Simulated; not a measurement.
# 2 structures of TaTi3: ranking of polymorphs by energy in Python

Which structure of TaTi3 is lowest? Aim: a ranking of polymorphs by energy, for 2 structures of TaTi3, run from a script.

Program: an electronic-structure code through its Python package. Level of theory: DFT LDA, plane waves, PAW. These are calculated values, not measurements.

## (1) The structure

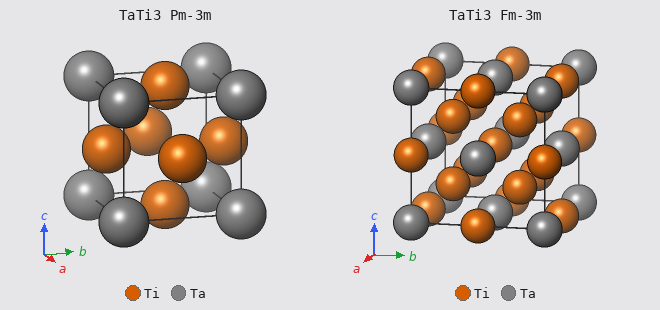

The starting structures, one conventional cell each, each at its own scale.

No structure file is read: the coordinates are typed or built in the script.

## (2) Script

run_polymorphs.py

```python
"""Which structure of TaTi3 is lowest in energy, at the given cells."""

import warnings

import dft as az
import numpy as np
import spglib
from tabulate import tabulate


def compute(name, crystal):
    calc = (
        crystal.calculation()
        .scf(max_iterations=80, lower_state_search="standard", algorithm="density_mixing")
        .eigensolver("davidson")
        .functional("lda")
        .basis(500)  # cutoff of the orbital basis
        .kpoints(spacing=0.39)
        .occupations("cold", width=0.05)
        .stress()
        .band_table()
    )
    return calc.run(threads=1)


def space_group(outcome):
    sites = outcome.report["lattice"]["sites"]
    kinds = sorted({site["symbol"] for site in sites})
    cell = (outcome.lattice.cell_ang, [site["position_frac"] for site in sites], [kinds.index(site["symbol"]) for site in sites])
    return spglib.get_spacegroup(cell, symprec=0.01)


def volume_per_atom(outcome):
    return abs(np.linalg.det(outcome.lattice.cell_ang)) / len(outcome.lattice.sites)

warnings.simplefilter("ignore", az.DeckWarning)

phases = {}
pm_3m = (
    az.Lattice.of((4.133054, 0.0, 0.0), (0.0, 4.133054, 0.0), (0.0, 0.0, 4.133054))
    .atom("Ti", (0.0, 0.5, 0.5))
    .atom("Ti", (0.5, 0.0, 0.5))
    .atom("Ti", (0.5, 0.5, 0.0))
    .atom("Ta", (0.0, 0.0, 0.0))
)
phases["Pm-3m"] = pm_3m
fm_3m = (
    az.Lattice.fcc(6.533056)
    .space_group(225)
    .atom("Ti", (0.25, 0.75, 0.75))
    .atom("Ti", (0.5, 0.0, 0.0))
    .atom("Ta", (0.0, 0.0, 0.0))
    .primitive()
)
phases["Fm-3m"] = fm_3m

done = {}
for name, crystal in phases.items():
    try:
        done[name] = compute(name, crystal)
    except az.NonConvergedError as error:
        print(name, "did not converge:", str(error)[:120])

energy = {name: o.report["energy_sigma0_ev"] / len(o.lattice.sites) for name, o in done.items()}
lowest = min(energy.values())
rows = [(name, len(o.lattice.sites), 1000 * (energy[name] - lowest), space_group(o), volume_per_atom(o)) for name, o in done.items()]
rows.sort(key=lambda row: row[2])
print(tabulate(rows, headers=["phase", "atoms", "dE (meV/atom)", "space group", "V (A^3/atom)"], floatfmt=".4f", tablefmt="simple"))
```

## (3) The calls as engine input

The package turns the script's settings into the engine's input (first run):

```yaml
crystal:
  lattice:
    - [4.133054, 0.0, 0.0]
    - [0.0, 4.133054, 0.0]
    - [0.0, 0.0, 4.133054]
  atoms:
    - { symbol: Ti, position: [0.0, 0.5, 0.5] }
    - { symbol: Ti, position: [0.5, 0.0, 0.5] }
    - { symbol: Ti, position: [0.5, 0.5, 0.0] }
    - { symbol: Ta, position: [0.0, 0.0, 0.0] }
basis:
  ecutwfc: 500.0
kpoints:
  mp_grid:
    kspacing: 0.39
hamiltonian:
  xc: lda
scf:
  max_iter: 80
  algorithm: density_mixing
  lower_state_search: standard
  occupations:
    method: cold
    width: 0.05
  eigensolver:
    kind: davidson
output:
  stress: true
  eigenvalues: true
```

## (4) The run

On the command line:

```sh
python run_polymorphs.py
```

The program printed:

```text
phase      atoms    dE (meV/atom)  space group      V (A^3/atom)
-------  -------  ---------------  -------------  --------------
Pm-3m          4           0.0000  Pm-3m (221)           17.6503
Fm-3m          4          15.4441  Fm-3m (225)           17.4273
```

Wall time 7 s (1 thread of Arm Neoverse V1, shared host); peak memory 0.42 GiB.

## (5) Inputs of later runs

The engine's inputs for the other runs:

Run 2, against run 1:

```diff
@@ -3,3 +3,3 @@
-    - [4.133054, 0.0, 0.0]
-    - [0.0, 4.133054, 0.0]
-    - [0.0, 0.0, 4.133054]
+    bravais: fcc
+    a: 6.533056
+  space_group: 225
@@ -7,3 +7,2 @@
-    - { symbol: Ti, position: [0.0, 0.5, 0.5] }
-    - { symbol: Ti, position: [0.5, 0.0, 0.5] }
-    - { symbol: Ti, position: [0.5, 0.5, 0.0] }
+    - { symbol: Ti, position: [0.25, 0.75, 0.75] }
+    - { symbol: Ti, position: [0.5, 0.0, 0.0] }
@@ -10,0 +10 @@
+  reduce_to_primitive: true
```

## (6) What each run gave

From the records of these 2 runs:

```csv
run,space group,energy from run 1 (meV/atom),pressure (GPa),SCF cycles,CPU time (s)
1,Pm-3m,0.00,-9.55,10,2.9
2,Fm-3m,15.44,-9.69,10,3
```

Energies are extrapolated to zero smearing width, as in the script. 

## (7) Outcome

| quantity | value |
| --- | --- |
| runs compared | 2 |
| lowest | run 1 (Pm-3m) |
| next above it by | 15.4 meV/atom |

In words: By space group at the end of each run: Pm-3m (+0 meV an atom, 17.7 Å³) and Fm-3m (+15 meV an atom, 17.4 Å³). What to keep in mind:
- These settings explore the input space; cutoff and mesh may be short of convergence.
- No spin polarisation was allowed.
- For the metals among these phases the mesh is modest: their energies are good to some meV an atom at best.
- Spin-orbit coupling, which matters for elements this heavy, is left out.
- The cells come from databases of deposited and of computed structures, and not all need be stable phases.
- The ranking holds among these structures alone, at zero temperature; the ground state may be another structure. Differences under a few tens of meV an atom lie within the error of mesh and functional.
